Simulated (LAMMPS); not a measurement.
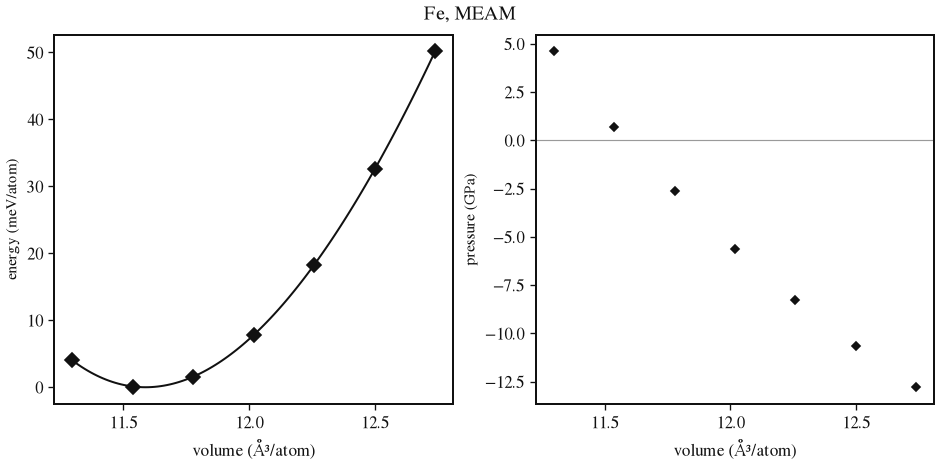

The plot gives the computed energy and pressure against volume for Fe, space group Im-3m (No. 229).

Cell as given: a = 2.499 Å, b = 2.499 Å, c = 2.499 Å, α = 109.47°, β = 109.47°, γ = 109.47°; 1 atom.

Computed with LAMMPS 22 Jul 2025 update 4: interatomic potential or force field; energies at scaled volumes of the given cell, shape and fractions fixed unless a setting frees them, counted from the fit's minimum, third-order Birch-Murnaghan fit.

method MEAM; potentials AlSiMgCuFe.meam.

How stiff is the solid, and where is its volume at rest?

A third-order Birch–Murnaghan fit gives V0 = 11.59 Å³/atom, B0 = 168 GPa and B′ = 4.6.

How does the pressure vary with volume?

It falls from 4.61 GPa at volume 11.30 Å³/atom to −12.79 GPa at 12.74 Å³/atom, and changes sign near 11.59 Å³/atom.

The LAMMPS run behind this took 0.18 s on one thread of Arm Neoverse V2. Launch command: `lmp -in in.lammps -log none -nocite`. The host was shared with other jobs, which can slow a run.
